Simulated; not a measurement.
# Charge state +1 of V_S-H in ZnS (F-43m), part 2 of 2

Wanted: the geometry of V_S-H at charge +1 in ZnS (F-43m), and the states that it brings. We take a cell of 54 host atoms with 1 S taken out and 1 H put in.

Plane-wave PAW DFT, r2SCAN; relaxation and single points of a defect supercell at fixed charge in a uniform background.

So far. Step 2 (Relaxation, r2SCAN): Neighbours of the added atoms: H54: Zn34 1.65, Zn32 2.79, Zn28 2.83 Å.

### 3. Single point on the relaxed structure

Level of this step: plane-wave PAW DFT, r2SCAN; single point of a charged defect supercell on the structure relaxed with r2SCAN; PAW set soft_1.

Defect states can disperse in a cell of this size, so the energy is taken again at a 2×2×2 shifted mesh, on the relaxed structure. This run also reports how far each state near the gap is spread.

The sampling is now a 2×2×2 shifted mesh.

Input file qp1.point/input.yaml:

```yaml
crystal:
  checkpoint: "../qp1.relax.run"
  host: checkpoint
total_charge: 1
basis:
  ecutwfc: 500
  xc_grid: 2
hamiltonian:
  xc: r2scan
  pseudopotentials: { kind: paw, paw: { folder: soft_1 } }
kpoints:
  mp_grid: { grid: [2, 2, 2], shift: [0.5, 0.5, 0.5] }
scf:
  occupations: { method: fermi_dirac, width: 0.01 }
  max_iter: 100
output:
  forces: true
  eigenvalues: true
  charged_corrections:
    epsilon: 6.09
    static_epsilon: 9.21
    defect_position: [0.25, 0.583333, 0.583333]
  eigenstates: { localisation: true }
  populations: true
  band_densities: [{ bands: [v1, v1] }, { bands: [c1, c1] }]
  write_density: true
  write_potential: true
  volumetric_format: npy
  elf: true
checkpoint:
  read: "../qp1.relax.run"
  write: "../qp1.point.run"
  compress: false
  write_wavefunctions: false
  write_every: 100000
```

Started as:

```sh
> dft run input.yaml --threads 4 --pin off --max-ram 15073MiB --backend cpu --events-out ev --progress --plain --runs-dir out
```

Numbers of over 12 decimals in the logs are rounded to 6 here.

The program printed:

```text
[...]
crystal.checkpoint: the structure is that of <dir>, a `relax` run, at its step 7: its result, under r2scan at a charge of 1 e; 54 atoms read, 0 with a starting moment; crystal.structure_sha256 for this input is
[...]
Crystal: 54 atoms, lattice volume = 1057.178 Å³
Basis set: ecut = 500 eV, 26813 PW (Γ), exchange–correlation on 180×180×180 points (8 copies of the dense FFT grid, shifted against one another)
Bands: 294, of which v1, the nominal top of the filled ones, is band 240 counted from 1 (239 counted from 0)
Symmetry: 1 space group operations
[...]
k-points: 4 of 8 (time reversal used)
[...]
SCF iter   8: F=-113416.699887 eV  HF=-113416.699887 eV  |F-HF|=1.62e-8  |Δ(HF+E_count)|=   1.88e-7  Δρ=1.97e-6  dr2=4.20e-8  dr2_τ=7.88e-10  ethr=2.08e-11  ⟨swp⟩=18.2  Hψ=12112  notcnv=0
SCF 1 converged in 8 iterations: F = -113416.699887 eV  dr2 = 4.20e-8
[...]
SCF converged after 8 iterations
Free energy (F): -113416.699887 eV
[...]
Internal energy: -113416.699887 eV  (E = F + TS)
E sigma→0 (E₀):  -113416.699887 eV
Fermi energy:    6.874315 eV
[...]
--- Forces (eV/Å), atoms counted from 1 ---
  atom   1  Zn     0.02585321     0.02302531     0.02246658
  atom   2  S     -0.03336009    -0.02641035    -0.02517827
  [... 5 atoms left out ...]
  atom   8  S     -0.00513684    -0.01321755    -0.02898539
  [... 2 atoms left out ...]
  atom  11  S     -0.02920111    -0.02881996    -0.00523306
  [... 3 atoms left out ...]
  atom  15  S     -0.03025821    -0.00622347    -0.02781531
  atom  16  Zn     0.04351945    -0.01616945    -0.01385091
  [... 10 atoms left out ...]
  atom  27  S     -0.00678630    -0.02590258    -0.02887213
  atom  28  Zn    -0.01704232     0.04387350    -0.01192338
  [... 3 atoms left out ...]
  atom  32  Zn    -0.01306179    -0.01354091     0.04137283
  [... 1 atom left out ...]
  atom  34  Zn    -0.01018159    -0.01092584    -0.00996155
  [... 10 atoms left out ...]
  atom  45  S     -0.02866240    -0.00760628    -0.01043122
  [... 8 atoms left out ...]
  atom  54  H      0.04112682     0.04011128     0.04019419
  max |Σ_I F_I| component: 1.65e-3 eV/Å
--- Charged-cell corrections in eV (Makov–Payne, q = +1.000 e, ε = 6.090 of the electrons, 9.210 with the ions) ---
[...]
E_corr1          = +0.335193  (monopole, q²α_M/2εL)
  F Makov-Payne    = n/a  (the rows are of the electrons' constant alone; dft place-levels tells what screens the charge)
[...]
--- Band table (eV) ---
[...]
[... further k-points left out ...]
--- Löwdin populations: 54 sites ---
  site symbol       q [e]
     0     Zn     10.6710
     1      S      7.1240
  [... 5 atoms left out ...]
     7      S      7.1161
  [... 2 atoms left out ...]
    10      S      7.1250
  [... 3 atoms left out ...]
    14      S      7.1256
    15     Zn     10.6983
  [... 10 atoms left out ...]
    26      S      7.1256
    27     Zn     10.6983
  [... 3 atoms left out ...]
    31     Zn     10.6978
  [... 1 atom left out ...]
    33     Zn     10.7093
  [... 10 atoms left out ...]
    44      S      7.1161
  [... 8 atoms left out ...]
    53      H      1.5866
  spilling = 0.010375 (of n_electrons = 480.000000)
--- Band densities, each state counted as filled ---
  window                                       electrons  max residual (eV)  cut levels
  bands: [v1, v1]                               2.000000             1.7e-9           1
  bands: [c1, c1]                               2.000000             9.8e-5           0
```

Elapsed: 2.8 min, on 4 threads of Arm Neoverse V2, shared host; peak memory 7 GiB; 11 min of CPU time.

Under r2SCAN at a 2×2×2 shifted mesh the largest force component on this structure is 0.05 eV/Å.

States next to the filling edge at the first k-point, on the run's own zero (eigenstates.tsv). The participation number counts the atoms that a state is spread over, of 54; bands count from 0.

```
spin  band  energy (eV)  occupation  participation  largest share on  share
both   234        4.715        2.00           36.2               S11   0.04
both   235        4.852        2.00           42.2               S35   0.05
both   236        4.892        2.00           38.1               S15   0.05
both   237        4.893        2.00           38.1               S11   0.05
both   238        5.301        2.00           34.0               S23   0.05
both   239        5.301        2.00           33.9               S31   0.05
both   240        8.440        0.00           36.6               H54   0.07
both   241        8.876        0.00           32.4               H54   0.07
both   242        9.350        0.00           13.8              Zn32   0.20
both   243        9.363        0.00           13.7              Zn16   0.16
both   244        9.367        0.00           48.8              Zn44   0.03
```

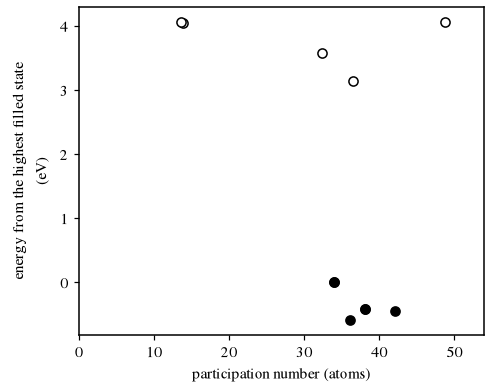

States next to the filling edge at the first k-point: energy against spread. Filled marks are occupied, open marks empty.

Under r2SCAN at the first k-point of a 2×2×2 shifted mesh, the highest filled state is spread over 34 of 54 atoms, and the lowest empty one, 3.14 eV above it, is spread over 37 of 54 atoms.

Löwdin populations of the atoms near the centre, and their excess over far atoms of the same element, which can also hold differences between inequivalent host sites (the log counts sites from 0):

```
atom  distance from the centre (Å)  electrons  excess
 H54                          0.41      1.587       -
Zn34                          2.06     10.709   0.036
Zn32                          2.65     10.698   0.024
Zn16                          2.66     10.698   0.025
Zn28                          2.67     10.698   0.025
 S15                          3.77      7.126   0.000
 S11                          3.77      7.125   0.000
 S27                          3.77      7.126   0.000
```

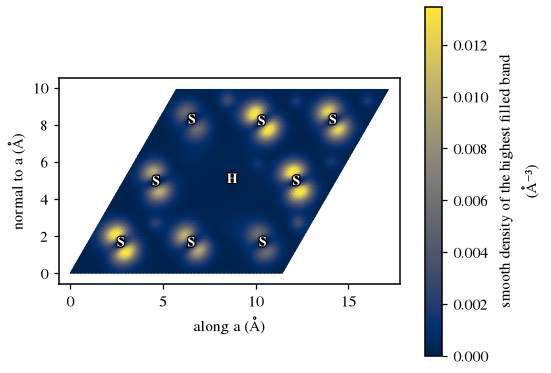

Smooth density of the highest filled band in the ac plane at fractional y = 0.583, through the centre, with atoms of S and H within 0.45 Å of it.

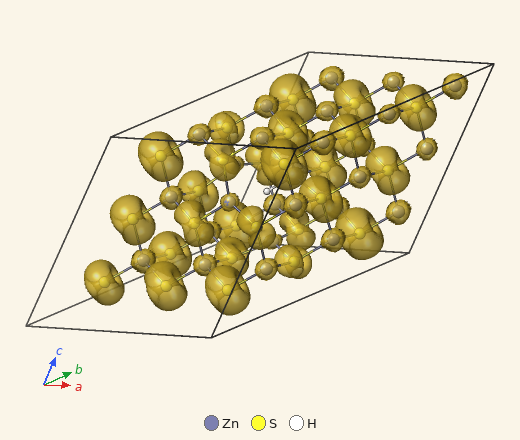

Surface of smooth density of the highest filled band = 0.0039 Å⁻³, which holds about 70 % of the integral of its size.

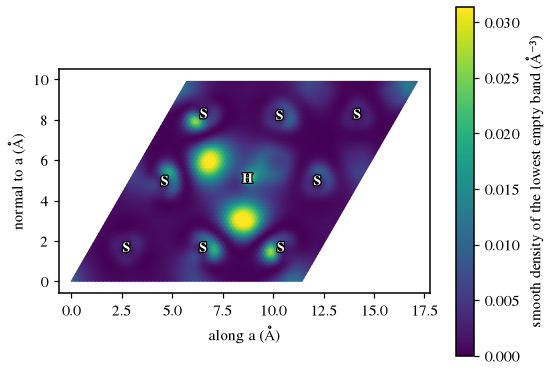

Smooth density of the lowest empty band in the ac plane at fractional y = 0.583, through the centre, with atoms of S and H within 0.45 Å of it.

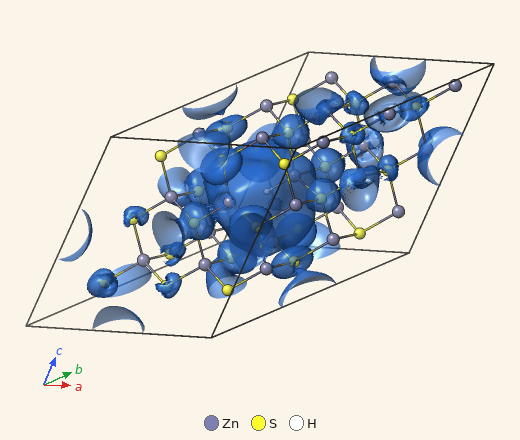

Surface of smooth density of the lowest empty band = 0.0026 Å⁻³, which holds about 70 % of the integral of its size.

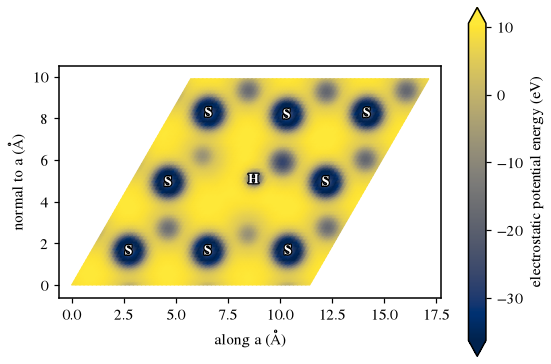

Electrostatic potential energy in the ac plane at fractional y = 0.583, through the centre, with atoms of S and H within 0.45 Å of it. With pseudopotentials it is smooth inside the atoms' cores, unlike the true potential.

From the caveats of place-levels on the r2SCAN run of this state at a 2×2×2 shifted mesh, each cut to its opening words:

- charge +1: it parts from the run at its places by a charge that spreads by about 1.9 Å along one vector (1.6 Å or more is wide), by its potential at epsilon 6.09, taken [...]
- charge +1: its alignment with the host at atomic sites is doubtful: the mean over the far sites moves by -0.0739 eV from their farther parts to their nearer, more than [...]

### 4. Results

* charge: +1
* total moment: none, the run has no spin polarisation
* energy gained in the first finished relaxation of this state as set up: 1.09 eV, from the start as set up
* largest displacement from the places given at the start: 0.33 Å
* atoms nearest to the centre: H 0.41, Zn 2.06, Zn 2.65, Zn 2.66, Zn 2.67, S 3.77, S 3.77, S 3.77, S 3.80, S 3.80, S 3.80, S 3.81, S 3.82, S 3.82 Å
* highest filled state at the first k-point: spread over 34 of 54 atoms
* lowest empty state at the first k-point: 3.14 eV above it, spread over 37 of 54 atoms

**Reading.** At charge +1 the cell relaxes by 1.09 eV from its start (a figure that depends in part on that start) in its first finished relaxation; after the last one (r2SCAN) atoms stand up to 0.33 Å from the places given at the start; at the first k-point the highest filled state is spread over 34 of 54 atoms and the lowest empty one lies 3.14 eV above it. place-levels (r2SCAN) holds charge +1 at 0 μB (lowest) and 2 μB (2.59 eV over the lowest), and puts (+2/+1) at 0.00 eV (with band filling) and (+1/0) at 2.30 eV above the valence top, with a gap of 2.70 eV. The energy fell by 1.093 eV from the randomly displaced start; against the sites as typed, Zn16 ends farthest off, by 0.33 Å, once the mean shift is taken out. Against a neutral run at the same places, place-levels reads the difference in charge as wide (1.85 Å where it is widest against the cell, wide from 1.62 Å); the carrier so read can be that of either run. What this leaves open: r2SCAN makes the gap too small and tends to spread out bound carriers.

[Logs are printed without paths, hosts, clocks, repeated set-up lines and the standing remarks that a program may print on its own settings, such as how far it seeks lower states.]

[Hosts, paths, dates, database ids (printed as entryN), source tags and the programs' standing remarks are cut or masked in the printed files.]

[A defect's name tells the site on which it was built; relaxed atoms can leave that site.]

[For some hosts the program warned that the k-mesh of the response run may be too coarse for force constants and the static dielectric constant; such warnings are not shown here.]
